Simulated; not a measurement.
## LiNbO3: 6 runs along one coordinate

System: LiNbO3 (10 atoms in the cell).
Method: DFT LDA, scalar-relativistic, plane waves, PAW, PAW set soft_1, no spin polarisation.

The 6 runs differ only in the geometry, by a strain of the cell at fixed fractional positions. Against run 3, the strain is εzz = η. The structure derives from an entry of the Crystallography Open Database.

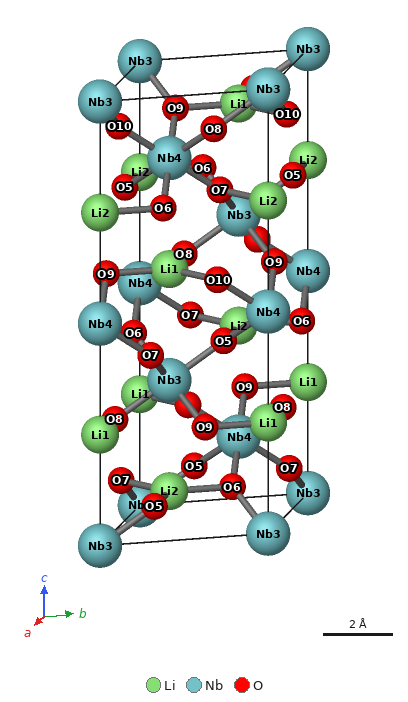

Figure 1. The structure of run 3 (ball-and-stick view of the cell 3 times as large as that of the calculation, set on its symmetry axes, seen slightly off an axis; atoms are numbered from 1 in the order of the input).

## Input of run 3
```yaml
crystal:
  lattice:
    - [2.5622591716, 1.4793210225, 4.4434666667]
    - [-2.5622591716, 1.4793210225, 4.4434666667]
    - [0.0, -2.9586420449, 4.4434666667]
  atoms:
    - { symbol: Li, position: [0.25, 0.25, 0.25] }
    - { symbol: Li, position: [0.75, 0.75, 0.75] }
    - { symbol: Nb, position: [0.0, 0.0, 0.0] }
    - { symbol: Nb, position: [0.5, 0.5, 0.5] }
    - { symbol: O, position: [0.1254179676, 0.3745820324, 0.75] }
    - { symbol: O, position: [0.75, 0.1254179676, 0.3745820324] }
    - { symbol: O, position: [0.3745820324, 0.75, 0.1254179676] }
    - { symbol: O, position: [0.8745820324, 0.6254179676, 0.25] }
    - { symbol: O, position: [0.25, 0.8745820324, 0.6254179676] }
    - { symbol: O, position: [0.6254179676, 0.25, 0.8745820324] }
basis:
  ecutwfc: 520.0
kpoints:
  mp_grid: { grid: [6, 6, 6] }
hamiltonian:
  xc: lda
  pseudopotentials: { kind: paw, paw: { folder: soft_1 } }
scf:
  occupations: { method: gaussian, width: 0.05 }
output:
  forces: true
  stress: true
  eigenvalues: true
```

Command:
```bash
dft run input.yaml --threads 2 --pin off --max-ram 4096MiB --backend cpu --events-out ev --progress --plain --runs-dir out
```

Run 4 differs from it as follows:
```diff
-    - [2.5622591716, 1.4793210225, 4.4434666667]
-    - [-2.5622591716, 1.4793210225, 4.4434666667]
-    - [0.0, -2.9586420449, 4.4434666667]
+    - [2.5622591716, 1.4793210225, 4.5941]
+    - [-2.5622591716, 1.4793210225, 4.5941]
+    - [0.0, -2.9586420449, 4.5941]
```

## Results, with one run withheld

```tsv
run	strain parameter η (%)	free energy per atom, from the lowest run given (meV)	pressure (GPa)	gap on the mesh (eV)
1	−3.3900	24.79	12.59	2.69
2	−1.6954	9.13	8.06	2.68
3	0.0000	0.00	3.85	2.67
4	3.3900	?	?	?
5	5.0846	8.37	−6.96	2.48
6	6.7792	22.03	−10.02	2.39
```

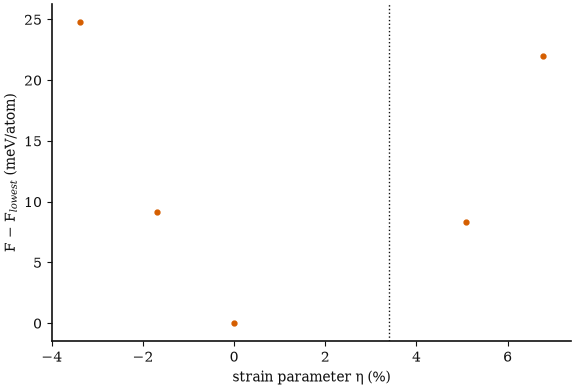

Figure 2. Free energy per atom of the runs given; the dotted line marks run 4.

Estimate the energy of run 4 from the others.

A cubic polynomial in the coordinate, fitted to the 5 runs given, misses them by at most 0.01 meV per atom. With x = η − 1.3557, it reads F = −2.8551 − 0.6817 x + 1.0314 x² − 0.011018 x³ (meV per atom). At run 4 it gives −0.07 meV per atom, and the run itself gives −0.06. The fit has its minimum at η = 1.6879 %. The gap on the mesh goes, without turning, from 2.69 eV in run 1 to 2.39 eV in run 6; run 4 has 2.56 eV. These are gaps of this functional on this mesh, which can miss the band edges; they aren't the measured gap.

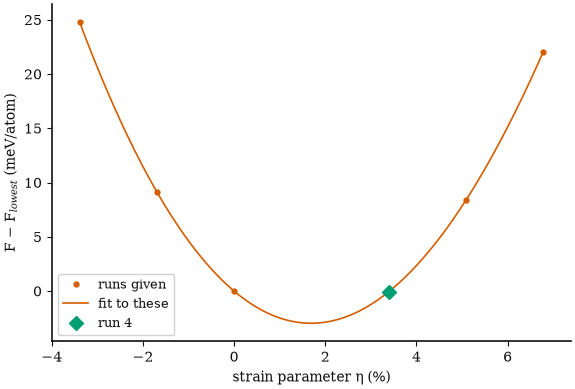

Figure 3. The fit and the withheld run.

## Output, shortened to warnings, some set-up lines, iterations and results (run 4)
```
Warning: [file] the record states the generating functional pbe (its physics header spells it `PBE`), which answers neither for hamiltonian.xc's functional nor for the lda family's — results may be inconsistent (PPs are generated against a specific XC)
Warning: [file] the record states the generating functional pbe (its physics header spells it `PBE`), which answers neither for hamiltonian.xc's functional nor for the lda family's — results may be inconsistent (PPs are generated against a specific XC)
Warning: [file] the record states the generating functional pbe (its physics header spells it `PBE`), which answers neither for hamiltonian.xc's functional nor for the lda family's — results may be inconsistent (PPs are generated against a specific XC)
Basis set: ecut = 520 eV, 2819 PW (Γ)
Symmetry: 12 space group operations
k-points: 32 of 216
Initial density: superposition of atomic densities (chi_scale 0.1, normalization cell, long waves kept (reshape's long-wave potential 0.00 eV rms))
[...]
SCF iter   1: F=—  HF=-12633.144736 eV  |F-HF|=—  |Δ(HF+E_count)|=         —  Δρ=9.12e-2  dr2=9.00e0  ethr=3.10e-3  ⟨swp⟩=6.1  Hψ=5718  notcnv=0  defer=1
SCF iter   2: F=—  HF=-12631.465707 eV  |F-HF|=—  |Δ(HF+E_count)|=    1.68e0  Δρ=4.60e-2  dr2=8.77e-1  ethr=3.10e-3  ⟨swp⟩=2.8  Hψ=2682  notcnv=0  defer=116
SCF iter   3: F=—  HF=-12631.303151 eV  |F-HF|=—  |Δ(HF+E_count)|=   1.63e-1  Δρ=2.12e-2  dr2=2.36e-1  ethr=1.29e-3  ⟨swp⟩=2.3  Hψ=2093  notcnv=0  defer=116
SCF iter   4: F=—  HF=-12631.267398 eV  |F-HF|=—  |Δ(HF+E_count)|=   3.58e-2  Δρ=7.63e-3  dr2=2.88e-2  ethr=3.47e-4  ⟨swp⟩=2.0  Hψ=1529  notcnv=0  defer=116
SCF iter   5: F=—  HF=-12631.263173 eV  |F-HF|=—  |Δ(HF+E_count)|=   4.23e-3  Δρ=1.34e-3  dr2=1.41e-3  ethr=4.24e-5  ⟨swp⟩=2.2  Hψ=2144  notcnv=0  defer=84
SCF iter   6: F=—  HF=-12631.262970 eV  |F-HF|=—  |Δ(HF+E_count)|=   2.02e-4  Δρ=1.40e-4  dr2=1.59e-5  ethr=2.07e-6  ⟨swp⟩=2.7  Hψ=2184  notcnv=0  defer=84
SCF iter   7: F=—  HF=-12631.263133 eV  |F-HF|=—  |Δ(HF+E_count)|=   1.63e-4  Δρ=3.02e-5  dr2=9.72e-7  ethr=2.34e-8  ⟨swp⟩=2.4  Hψ=2446  notcnv=0  defer=84
SCF iter   8: F=-12631.263133 eV  HF=-12631.263133 eV  |F-HF|=4.18e-10  |Δ(HF+E_count)|=   1.35e-7  Δρ=2.91e-6  dr2=8.10e-9  ethr=1.47e-10  ⟨swp⟩=10.5  Hψ=5813  notcnv=0
SCF 1 converged in 8 iterations: F = -12631.263133 eV  dr2 = 8.10e-9
SCF converged after 8 iterations
Free energy (F): -12631.263133 eV
Harris-Foulkes:  -12631.263133 eV  (|F-HF|=4.18e-10)
Internal energy: -12631.263133 eV  (E = F + TS)
E sigma→0 (E₀):  -12631.263133 eV
Fermi energy:    8.521272 eV
--- Per-component energies (eV) ---
  E_band       = -523.635026
  E_kinetic    = 1785.994665
  E_local      = -4140.468529  (includes V_loc(G=0)·N_el)
  E_nonlocal   = 474.179105
  E_hartree    = 1430.563222
  E_xc         = -770.727106
  E_vxc        = -968.293148  (∫ρ·V_xc dr)
  E_paw        = -6897.121062  (= ΣΔE_a)
  E_vpaw       = -536.174835  (= ΣTr[D̂ρ^β])
  E_aug_tail   = 0.001467  (compensation charges beyond the density's cutoff)
  E_ewald      = -4515.117810
  E_core_change = 1.432916  (= ΣΔE_core)
  E_smearing   = -0.000000  (= −TS)
  E_closure    = -0.000000  (closes the sum)
  Σ components = -12631.263133   (vs F -12631.263133, Δ=0.00e0)
--- Forces (eV/Å), atoms counted from 1 ---
  atom   1  Li     0.00000000    -0.00000000    -0.00000000
  atom   2  Li    -0.00000000     0.00000000     0.00000000
  atom   3  Nb    -0.00000000     0.00000000     0.00000000
  atom   4  Nb     0.00000000     0.00000000    -0.00000000
  atom   5  O      0.10956550     0.00000000    -0.00000000
  atom   6  O     -0.05478275     0.09488651    -0.00000000
  atom   7  O     -0.05478275    -0.09488651     0.00000000
  atom   8  O     -0.10956550    -0.00000000     0.00000000
  atom   9  O      0.05478275    -0.09488651     0.00000000
  atom  10  O      0.05478275     0.09488651    -0.00000000
  max |Σ_I F_I| component: 1.39e-17 eV/Å
--- Stress (GPa, compression-positive) ---
       -2.781824      -0.000000      -0.000000
       -0.000000      -2.781824      -0.000000
       -0.000000      -0.000000      -5.343155
  P = ⅓ Tr σ = -3.6356 GPa (-36.356 kbar)
```

Warnings of the run: the PAW datasets were made with another functional.

Run times: 6 timed runs behind this (LDA single point; inputs of 10 atoms) took 10 to 12 s of wall time each (median 11 s), on 2 threads of Arm Neoverse N1. The hosts were shared, so the times are rough. The program was a development build.
